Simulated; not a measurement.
## G0W0 on several functionals: In2O3 (R-3c)

One-shot GW is not self-consistent; how far does the start matter for In2O3 (R-3c)?

Calculated with an electronic-structure code; G0W0 on several functionals, plane waves, PAW.

In doubt: masses and optical values from hybrid runs of this build are listed as unsure (steps 3, 4), which bears on the screening that GW takes from such a start.

### Step 1. The structure

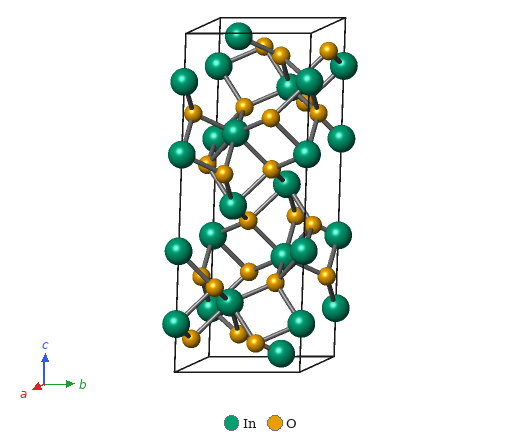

The starting structure, seen slightly off an axis (indium teal, oxygen orange). This picture shows the conventional cell, with its axes. Some periodic images of atoms are drawn too.

The cell and positions come from the Crystallography Open Database and are kept as given unless a step says otherwise. This is not the form that In2O3 usually takes at ambient conditions. The default PAW set here is soft_2. Its files were made with PBE.

### Step 2. G0W0 on PBE

Now the one-shot GW correction: screening in the RPA, then the self-energy of the levels asked for.

This step: G0W0 on PBE, plane waves, PAW.

File input.yaml:

```yaml
crystal:
  lattice:
    - [2.7435, 1.5839604635, 4.8366666667]
    - [-2.7435, 1.5839604635, 4.8366666667]
    - [0.0, -3.167920927, 4.8366666667]
  atoms:
    - { symbol: In, position: [0.35731, 0.35731, 0.35731] }
    - { symbol: In, position: [0.14269, 0.14269, 0.14269] }
    - { symbol: In, position: [0.64269, 0.64269, 0.64269] }
    - { symbol: In, position: [0.85731, 0.85731, 0.85731] }
    - { symbol: O, position: [0.548, 0.952, 0.25] }
    - { symbol: O, position: [0.25, 0.548, 0.952] }
    - { symbol: O, position: [0.952, 0.25, 0.548] }
    - { symbol: O, position: [0.452, 0.048, 0.75] }
    - { symbol: O, position: [0.75, 0.452, 0.048] }
    - { symbol: O, position: [0.048, 0.75, 0.452] }
kpoints:
  mp_grid: { grid: [4, 4, 4] }
hamiltonian:
  xc: pbe
scf:
  occupations: { method: fixed }
gw:
  n_empty_bands: 526
  ecut_chi: 150.0
  qp_bands: [v3, c3]
  qp_kpoints: band_edges
  screening: { model: contour_deformation }
```

Launch:

```bash
$ dft run input.yaml --threads 3 --pin off --max-ram 64512MiB --backend cuda --events-out ev --progress --plain --runs-dir out --devices 1 --max-vram 24GiB  # rebuilt from the run's record
```

Numbers of over 12 decimals in the logs are rounded to 6 here.

What it wrote:

```text
GPUs: using 1 of 1 available (devices: 1).
Engine: dft, x86_64-unknown-linux-gnu
Pseudopotentials: kind: paw
Pseudopotential: In, paw, valence charge 13, recommended cutoff 420 eV (normal), In.paw
Pseudopotential: O, paw, valence charge 6, recommended cutoff 420 eV (normal), O.paw
Functional definition: PBE
  parameter kappa = 0.804
  parameter beta = 0.066725
  exchange = pbe_x(kappa = kappa, mu = beta*pi^2/3)
  correlation = pbe_c(beta = beta)
device memory: the entry about to start is reckoned to put 2.9 GiB on a device that reports 73.4 GiB free (of which the cap on the GPU budget leaves the run 24.0 GiB)
GPU FFT provider: cuFFT
GPU libraries: cuBLAS 13.8.1, cuFFT 12.4.0, cuSOLVER 12.3.2
Crystal: 10 atoms, lattice volume = 126.109 Å³
Basis set: ecut = 420 eV, 2453 PW (Γ)
Bands: 54, of which v1, the nominal top of the filled ones, is band 44 counted from 1 (43 counted from 0)
Symmetry: 12 space group operations
Space group: R-3c (ITA 167), of the structure as read, at distance tolerance 5.0e-5 Å
k-points: 13 of 64
Non-local potential: In, projectors of the file, l = 0: 2, l = 1: 2, l = 2: 2, l = 3: 2
Non-local potential: O, projectors of the file, l = 0: 2, l = 1: 2, l = 2: 1
PAW form: soft (Blöchl's): semilocal exchange-correlation on the pseudo side does not see the compensation charge
PAW one-centre angular grid: In, 590 points (default); XC on 64 Gauss nodes
PAW one-centre angular grid: O, 110 points (default); XC on 64 Gauss nodes
Initial density: superposition of atomic densities (neutral atoms: chi_scale 0, normalization atom), corrected by the library's trained network
Initial wavefunctions: pseudopotential atomic-orbital guess
GPU buffer pool allocated for 64000 grid points (all kernels)
GPU transforms: local potential and band sums: pruned to the plane-wave sphere, on 40×40×40
Functional: x = pbe(κ = 0.804, μ = 0.219515), c = pbe(β = 0.066725)
SCF iter   1: F=—  HF=-25796.293230 eV  |F-HF|=—  |Δ(HF+E_count)|=         —  Δρ=9.54e-4  dr2=3.77e-4  ethr=1.77e-3  ⟨swp⟩=4.9  Hψ=2472  notcnv=0  defer=99
preconditioner: auto → Resta (q_TF=auto, 2.569 Å⁻¹)  ε∞=4.6  [insulator: Δε(μ)=1.305 eV  Ē_g=16.395 eV  n_scr=32 (ndim 8)  ℏωp=31.0 eV  f_vac=0.019  ε∞_Penn≈4.6]
SCF iter   2: F=—  HF=-25796.293909 eV  |F-HF|=—  |Δ(HF+E_count)|=   6.79e-4  Δρ=5.19e-4  dr2=8.62e-5  ethr=4.29e-7  ⟨swp⟩=2.6  Hψ=1606  notcnv=0  defer=104
SCF iter   3: F=—  HF=-25796.294257 eV  |F-HF|=—  |Δ(HF+E_count)|=   3.48e-4  Δρ=2.12e-4  dr2=2.38e-5  ethr=9.79e-8  ⟨swp⟩=2.0  Hψ=872  notcnv=0  defer=98
SCF iter   4: F=—  HF=-25796.294316 eV  |F-HF|=—  |Δ(HF+E_count)|=   5.90e-5  Δρ=3.33e-5  dr2=1.58e-6  ethr=2.70e-8  ⟨swp⟩=2.8  Hψ=1210  notcnv=0  defer=103
SCF iter   5: F=—  HF=-25796.294317 eV  |F-HF|=—  |Δ(HF+E_count)|=   1.07e-6  Δρ=9.97e-6  dr2=1.33e-7  ethr=1.80e-9  ⟨swp⟩=3.0  Hψ=1309  notcnv=0  defer=103
SCF iter   6: F=-25796.294317 eV  HF=-25796.294317 eV  |F-HF|=6.98e-9  |Δ(HF+E_count)|=   1.27e-7  Δρ=3.42e-6  dr2=1.39e-8  ethr=1.14e-10  ⟨swp⟩=8.7  Hψ=2439  notcnv=0
SCF 1 converged in 6 iterations: F = -25796.294317 eV  dr2 = 1.39e-8
  greatest PAW one-centre occupation: 0.990 electrons in one spin orbital (limit 2), on the In atom at site 3 (counted from 0), in its partial waves of l = 2
device memory: the entry about to start is reckoned to put 3.6 GiB (of the 3.6 GiB reckoned in all, the device holds 0.1 GiB already) on a device that reports 73.3 GiB free (of which the cap on the GPU budget leaves the run 24.0 GiB)
NSCF: frozen V_eff on 13 k-points
the band table was solved once the SCF had ended and its energy, with any forces and stress, was formed, with the checks that follow a solve (2616 applications of the Hamiltonian). They found nothing against the state; the energy, forces and stress were not computed again (output.eigenvalues in the input reference)
device memory: the entry about to start is reckoned to put 5.3 GiB on a device that reports 73.3 GiB free (of which the cap on the GPU budget leaves the run 24.0 GiB)
NSCF: frozen V_eff on 13 k-points
G₀W₀ screening: q 1/13
[... further progress lines ...]
device memory: the entry about to start is reckoned to put 0.9 GiB on a device that reports 71.1 GiB free (of which the cap on the GPU budget leaves the run 24.0 GiB)
NSCF: frozen V_eff on 1 k-points
device memory: the entry about to start is reckoned to put 0.9 GiB on a device that reports 71.1 GiB free (of which the cap on the GPU budget leaves the run 24.0 GiB)
NSCF: frozen V_eff on 1 k-points
device memory: the entry about to start is reckoned to put 0.9 GiB on a device that reports 71.1 GiB free (of which the cap on the GPU budget leaves the run 24.0 GiB)
NSCF: frozen V_eff on 1 k-points
SCF converged after 6 iterations
Free energy (F): -25796.294317 eV
Harris-Foulkes:  -25796.294317 eV  (|F-HF|=6.98e-9)
Internal energy: -25796.294317 eV  (E = F + TS)
E sigma→0 (E₀):  -25796.294317 eV
Fermi energy:    8.988424 eV
--- Per-component energies (eV) ---
  E_band       = 41.059659
  E_kinetic    = 2036.805507
  E_local      = -5861.452816  (includes V_loc(G=0)·N_el)
  E_nonlocal   = 1775.048825
  E_hartree    = 2256.569663
  E_xc         = -1298.884150
  E_vxc        = -957.448040  (∫ρ·V_xc dr)
  E_paw        = -17593.286534  (= ΣΔE_a)
  E_vpaw       = -1465.046907  (= ΣTr[D̂ρ^β])
  E_aug_tail   = 0.014556  (compensation charges beyond the density's cutoff)
  E_ewald      = -7111.109369
  E_smearing   = -0.000000  (= −TS)
  E_closure    = -0.000000  (closes the sum)
  Σ components = -25796.294317   (vs F -25796.294317, Δ=0.00e0)
--- Band table (eV; the first three rows and the last of 13) ---
  k-point 0: bands = [... 40 lower, 8.7280, 8.7280, 8.9541, 8.9541, 10.2976, 14.6122, 15.3066, 16.3633, ... 6 higher]
  k-point 1: bands = [... 40 lower, 8.5901, 8.6048, 8.8252, 8.9884, 11.8766, 15.0372, 15.1239, 15.7523, ... 6 higher]
  k-point 2: bands = [... 40 lower, 8.2434, 8.2434, 8.9324, 8.9324, 13.9921, 13.9921, 14.9342, 14.9342, ... 6 higher]
  k-point 12: bands = [... 40 lower, 8.8059, 8.8059, 8.8059, 8.8059, 13.4382, 13.4382, 16.2232, 16.2232, ... 6 higher]
--- G₀W₀: contour deformation, 7 samples at zero and on the imaginary axis and 3 off it, 64 q-points, 526 empty bands' worth ---
  eigenvalues of the whole cell's RPA ε∞ on this k-mesh (on a slab, of 1 + 4πα/V) = 4.9244, 5.0702, 5.0702; static W/v taken at q = 0 is 0.199079
  bands read: the sum over 570 bands ends inside a degenerate multiplet in 1 slot, whose members it reads at an even weight; the widest, k=0: bands 570 to 571 (counted from 1) at 1/2 each
  gw.qp_kpoints: band_edges: 13 of 13 stored k-points solved, in 1 pass; an edge of the gap read off the rows below is read off those points alone
    ik  band        ε_KS         Σx   Σc(E_QP)       V_xc       Z   E_QP_lin       E_QP  E_QP is
     0    42      8.7280   -26.5821     4.5645   -21.3427  0.7372     8.0422     8.0532  root
     0    43      8.9541   -27.5722     4.3484   -22.5533  0.7444     8.2736     8.2837  root
     0    44      8.9541   -27.5722     4.3484   -22.5533  0.7444     8.2736     8.2837  root
     0    45     10.2976   -12.3937    -3.3367   -16.1400  0.8165    10.7092    10.7072  root
     0    46     14.6122    -9.2370    -4.4120   -14.2515  0.8087    15.2211    15.2146  root
     0    47     15.3066   -12.9607    -4.6592   -18.5615  0.7891    16.2694    16.2482  root
     1    42      8.6048   -26.9161     4.3532   -21.8703  0.7422     7.9008     7.9121  root
     1    43      8.8252   -26.7090     4.6536   -21.3751  0.7360     8.1337     8.1448  root
     1    44      8.9884   -26.9149     4.6314   -21.6165  0.7372     8.3110     8.3215  root
     1    45     11.8766   -14.3366    -3.0089   -17.9110  0.7961    12.4465    12.4420  root
     1    46     15.0372   -12.4678    -4.5576   -17.8949  0.7942    15.9232    15.9067  root
     1    47     15.1239   -11.4160    -4.4968   -16.7153  0.7901    15.9405    15.9264  root
     2    42      8.2434   -26.3265     4.4521   -21.1710  0.7371     7.5271     7.5399  root
     2    43      8.9324   -26.9241     4.6137   -21.6347  0.7375     8.2459     8.2568  root
     2    44      8.9324   -26.9241     4.6137   -21.6347  0.7375     8.2459     8.2568  root
     2    45     13.9921   -13.7218    -3.8934   -18.4211  0.7834    14.8125    14.7980  root
     2    46     13.9921   -13.7218    -3.8934   -18.4211  0.7834    14.8125    14.7980  root
     2    47     14.9342   -11.6361    -4.5116   -16.9351  0.7972    15.7341    15.7215  root
     3    42      8.7013   -26.9988     4.4766   -21.8271  0.7403     7.9947     8.0062  root
     3    43      8.7469   -26.5154     4.7006   -21.1168  0.7348     8.0368     8.0489  root
     3    44      8.9328   -27.3357     4.4055   -22.2725  0.7423     8.2653     8.2751  root
     3    45     12.1911   -14.4806    -3.0670   -18.1475  0.7934    12.7964    12.7911  root
     3    46     15.1071   -12.6055    -4.5791   -18.0690  0.7919    16.0088    15.9915  root
     3    47     15.1425   -11.4237    -4.4773   -16.7003  0.7891    15.9560    15.9419  root
[...]
11    46     14.6151   -13.4475    -4.2342   -18.5409  0.7827    15.4890    15.4743  root
    11    47     14.9935   -12.7396    -4.3358   -17.9286  0.7810    15.8616    15.8468  root
    12    42      8.8059   -26.9404     4.5134   -21.7496  0.7389     8.1177     8.1285  root
    12    43      8.8059   -26.9404     4.5134   -21.7496  0.7389     8.1177     8.1285  root
    12    44      8.8059   -26.9404     4.5134   -21.7496  0.7389     8.1177     8.1285  root
    12    45     13.4382   -13.2560    -3.6854   -17.6445  0.7903    14.1510    14.1413  root
    12    46     13.4382   -13.2560    -3.6854   -17.6445  0.7903    14.1510    14.1413  root
    12    47     16.2232   -13.2848    -5.0210   -19.3480  0.7705    17.2970    17.2654  root
```

Elapsed: 31 s, on 1 × NVIDIA H100 80GB HBM3 (shared by 3 runs) with 3 threads of AMD EPYC 7R13 (Zen 3), shared host; peak memory 2.3 GiB.

Numbers from this step:

- bands summed: 570
- RPA ε∞ on this mesh (eigenvalues): 4.924, 5.070, 5.070
- plane waves in the screening matrix: 543
- q-points in the mesh: 64
- G0W0 gap on the mesh: 2.386 eV
- k of the valence top: 0, 0, 0.25
- k of the conduction bottom: 0, 0, 0
- starting gap on the mesh: 1.309 eV
- Z at the valence top: 0.7372
- Z at the conduction bottom: 0.8165
- least direct G0W0 gap on the computed points: 2.424 eV

The gap on the mesh goes from 1.31 eV to 2.39 eV, a correction of +1.08 eV. Between the two edge states, bare exchange in place of the xc potential would open the gap by 9.04 eV, and correlation takes back 7.97 eV.

### Step 3. G0W0 on HSE06

The same correction from a different start measures what one shot leaves open.

This step: G0W0 on HSE06, plane waves, PAW.

Changes to input.yaml since step 2:

```diff
@@ -19,3 +19,3 @@
 hamiltonian:
-  xc: pbe
+  xc: hse06
 scf:
```

What it wrote:

```text
GPUs: using 1 of 1 available (devices: 1).
[...]
davidson cushion auto → on  (no smearing: the cushion is to keep the highest requested band from converging to the state above it; pin scf.eigensolver.cushion to override)
[...]
GPU FFT provider: cuFFT
GPU libraries: cuBLAS 13.8.1, cuFFT 12.4.0, cuSOLVER 12.3.2
Crystal: 10 atoms, lattice volume = 126.109 Å³
Basis set: ecut = 420 eV, 2453 PW (Γ)
Bands: 54, of which v1, the nominal top of the filled ones, is band 44 counted from 1 (43 counted from 0)
Symmetry: 12 space group operations
[...]
k-points: 13 of 64
[...]
GPU buffer pool allocated for 64000 grid points (all kernels)
[...]
SCF iter   1: F=—  HF=-25796.310209 eV  |F-HF|=—  |Δ(HF+E_count)|=         —  Δρ=1.46e-3  dr2=1.48e-3  ethr=1.77e-3  ⟨swp⟩=8.1  Hψ=3260  notcnv=0
[...]
SCF iter   2: F=-25796.315897 eV  HF=-25796.315597 eV  |F-HF|=3.00e-4  |Δ(HF+E_count)|=   5.39e-3  Δρ=5.53e-4  dr2=1.34e-4  ethr=1.51e-7  ⟨swp⟩=4.0  Hψ=4883  notcnv=0  defer=1
SCF 1 stopped early in 2 iterations: F = -25796.315897 eV  dr2 = 1.34e-4
[...]
GPU FFT provider: cuFFT
GPU libraries: cuBLAS 13.8.1, cuFFT 12.4.0, cuSOLVER 12.3.2
[...]
GPU buffer pool allocated for 64000 grid points (all kernels)
[...]
Frozen-core exchange: fock
[...]
Internal energy: -25811.000987 eV  (E = F + TS)
E sigma→0 (E₀):  -25811.000987 eV
Fermi energy:    7.844181 eV
[...]
--- Band table (eV; the first three rows and the last of 13) ---
  k-point 0: bands = [... 40 lower, 7.5755, 7.5755, 7.8442, 7.8442, 10.6683, 15.1672, 16.0488, 17.1311, ... 1 higher]
  k-point 1: bands = [... 40 lower, 7.4294, 7.4837, 7.6565, 7.8277, 12.2129, 15.7295, 15.7731, 16.4553, ... 1 higher]
  k-point 2: bands = [... 40 lower, 7.1069, 7.1069, 7.7717, 7.7717, 14.5398, 14.5398, 15.5841, 15.5841, ... 1 higher]
  k-point 12: bands = [... 40 lower, 7.6617, 7.6617, 7.6617, 7.6617, 13.9126, 13.9126, 17.0826, 17.0826, ... 1 higher]
  guard bands above this table: 5 of the run's 54 bands. The solve was not asked for them (output.publish_guard_bands: true or output.eigenvalues: true publishes all)
[...]
0    42      7.5755   -26.6410     4.0603   -22.5387  0.7825     7.5335     7.5335  root
     0    43      7.8442   -27.5413     3.8925   -23.5983  0.7876     7.7937     7.7937  root
     0    44      7.8442   -27.5413     3.8925   -23.5983  0.7876     7.7937     7.7937  root
     0    45     10.6683   -11.6056    -3.4196   -15.4021  0.8507    11.0459    11.0452  root
     0    46     15.1672    -8.5489    -4.1699   -13.1114  0.8461    15.5609    15.5597  root
     0    47     16.0488   -12.2209    -4.4580   -17.3266  0.8300    16.7000    16.6965  root
     1    42      7.4837   -26.9521     3.8999   -22.9835  0.7861     7.4150     7.4150  root
     1    43      7.6565   -26.7414     4.1244   -22.5819  0.7815     7.6213     7.6213  root
[...]
12    44      7.6617   -26.9579     4.0175   -22.8967  0.7837     7.6180     7.6180  root
    12    45     13.9126   -12.2544    -3.6436   -16.4664  0.8320    14.4834    14.4810  root
    12    46     13.9126   -12.2544    -3.6436   -16.4664  0.8320    14.4834    14.4810  root
    12    47     17.0826   -12.6285    -4.6950   -18.0224  0.8165    17.7868    17.7816  root
[key lines of the parts left out:]
Free energy (F): -25811.000987 eV
```

Elapsed: 80 s, on 1 × NVIDIA H100 80GB HBM3 (shared by 3 runs) with 3 threads; peak memory 2.7 GiB.

This step gave:

```
bands summed                                 : 570
RPA ε∞ on this mesh (eigenvalues)            : 3.564, 3.728, 3.728
plane waves in the screening matrix          : 543
q-points in the mesh                         : 64
G0W0 gap on the mesh                         : 3.241 eV
k of the valence top                         : 0, 0, 0.25
k of the conduction bottom                   : 0, 0, 0
starting gap on the mesh                     : 2.824 eV
Z at the valence top                         : 0.7821
Z at the conduction bottom                   : 0.8507
least direct G0W0 gap on the computed points : 3.251 eV
```

Against the run with 4×4×4 mesh, 526 empty bands, screening to 150 eV on PBE, the gap moves by +0.86 eV, while the start moved by +1.51 eV.

### Step 4. G0W0 on PBE0

This step: G0W0 on PBE0, plane waves, PAW.

Changes to input.yaml since step 3:

```diff
@@ -19,3 +19,3 @@
 hamiltonian:
-  xc: hse06
+  xc: pbe0
 scf:
```

What it wrote:

```text
GPUs: using 1 of 1 available (devices: 1).
[...]
GPU FFT provider: cuFFT
GPU libraries: cuBLAS 13.8.1, cuFFT 12.4.0, cuSOLVER 12.3.2
Crystal: 10 atoms, lattice volume = 126.109 Å³
Basis set: ecut = 420 eV, 2453 PW (Γ)
Bands: 54, of which v1, the nominal top of the filled ones, is band 44 counted from 1 (43 counted from 0)
Symmetry: 12 space group operations
[...]
k-points: 13 of 64
[...]
1    42      7.0864   -26.9650     3.7697   -23.3922  0.7979     7.2829     7.2832  root
     1    43      7.2582   -26.7427     3.9864   -22.9836  0.7936     7.4850     7.4854  root
[...]
12    44      7.2674   -26.9632     3.8820   -23.2987  0.7957     7.4846     7.4850  root
    12    45     14.2670   -12.2232    -3.5569   -16.0840  0.8422    14.5714    14.5709  root
    12    46     14.2670   -12.2232    -3.5569   -16.0840  0.8422    14.5714    14.5709  root
    12    47     17.4679   -12.6119    -4.5724   -17.6200  0.8279    17.9051    17.9036  root
[key lines of the parts left out:]
Free energy (F): -25808.769106 eV
Fermi energy:    7.449338 eV
```

Elapsed: 74 s, on 1 × NVIDIA H100 80GB HBM3 (shared by 3 runs) with 3 threads; peak memory 2.7 GiB; 1.9 min of CPU time.

Numbers from this step:

- bands summed: 570
- RPA ε∞ on this mesh (eigenvalues): 3.365, 3.517, 3.517
- plane waves in the screening matrix: 543
- G0W0 gap on the mesh: 3.448 eV
- k of the valence top: 0, 0, 0.25
- k of the conduction bottom: 0, 0, 0
- starting gap on the mesh: 3.517 eV
- least direct G0W0 gap on the computed points: 3.453 eV

Against the run with 4×4×4 mesh, 526 empty bands, screening to 150 eV on HSE06, the gap moves by +0.21 eV, while the start moved by +0.69 eV.

### Step 5. Side by side

All on the 4×4×4 mesh with 526 empty bands and screening to 150 eV. Times are wall times on 1 × NVIDIA H100 80GB HBM3 (shared by 3 runs) with 3 threads of AMD EPYC 7R13 (Zen 3), shared host, good to a factor of about two.

```
start  starting gap (eV)  shift (eV)  G0W0 gap (eV)  RPA ε∞ (harmonic mean)  Z (valence, conduction)  time
  PBE               1.31       +1.08           2.39                    5.02               0.74, 0.82  31 s
HSE06               2.82       +0.42           3.24                    3.67               0.78, 0.85  80 s
 PBE0               3.52       −0.07           3.45                    3.46               0.79, 0.86  74 s
```

How the two edges are built up, in eV (the quasiparticle level is the starting level plus Σx plus Σc less Vxc):

```
  run               edge  start      Σx     Σc     Vxc     Z     QP
  PBE        valence top   8.99  -26.91   4.63  -21.62  0.74   8.32
  PBE  conduction bottom  10.30  -12.39  -3.34  -16.14  0.82  10.71
HSE06        valence top   7.83  -26.94   4.12  -22.79  0.78   7.80
HSE06  conduction bottom  10.67  -11.61  -3.42  -15.40  0.85  11.05
 PBE0        valence top   7.43  -26.95   3.99  -23.20  0.79   7.67
 PBE0  conduction bottom  10.97  -11.60  -3.36  -15.11  0.86  11.12
```

For a hybrid start, Vxc holds its share of exact exchange. Where G0W0 reorders the edges (HSE06 and PBE0), the two states listed lie further apart at the start than the starting gap.

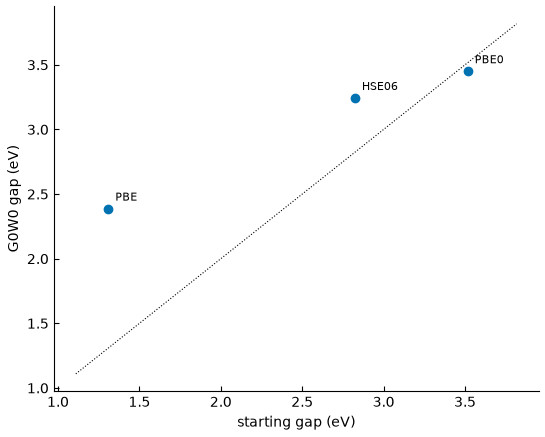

G0W0 gap against starting gap; on the dotted line the correction would vanish.

### Step 6. What came out

| Property | Result |
| --- | --- |
| G0W0@PBE | 2.39 eV (start 1.31 eV) |
| G0W0@HSE06 | 3.24 eV (start 2.82 eV) |
| G0W0@PBE0 | 3.45 eV (start 3.52 eV) |
| known limits | not at the basis limit; no spin-orbit coupling |

What this shows: The starting gaps span 2.21 eV and the G0W0 gaps 1.06 eV. Between PBE and PBE0, 1.06 eV of the 2.21 eV survives, 48 %. PBE0 screens less than PBE (ε∞ 3.46 against 5.02). Of the 1.06 eV by which its G0W0 gap is higher, the correlation part gives +0.63 eV, and exchange with the one-particle terms, which follow the orbitals, +0.44 eV. On PBE0 the correction is negative: that start lies above its own G0W0 value. The smallest correction, −0.07 eV, is on PBE0, the start nearest to reproducing itself. Bands and cutoff are finite, so the gap is not at the basis limit. The miss can reach some tenths of an eV and take either sign; the mesh is an error of its own. The many-body steps are scalar-relativistic: spin-orbit coupling is not in them.

[Paths, hosts, dates, memory and timing lines, banners, echoed tables and standing remarks are left out of the program output.]

[Logs are printed without paths, hosts, clocks, repeated set-up lines and the standing remarks that a program may print on its own settings, such as how far it seeks lower states.]

[Runs of the session that timed out or met a known fault of the program may be left out.]

[Cells called generated may have been cut or substituted from an entry of the Crystallography Open Database or the Materials Project.]

[Hosts, paths, dates, database ids (printed as entryN), source tags and the programs' standing remarks are cut or masked in the printed files.]
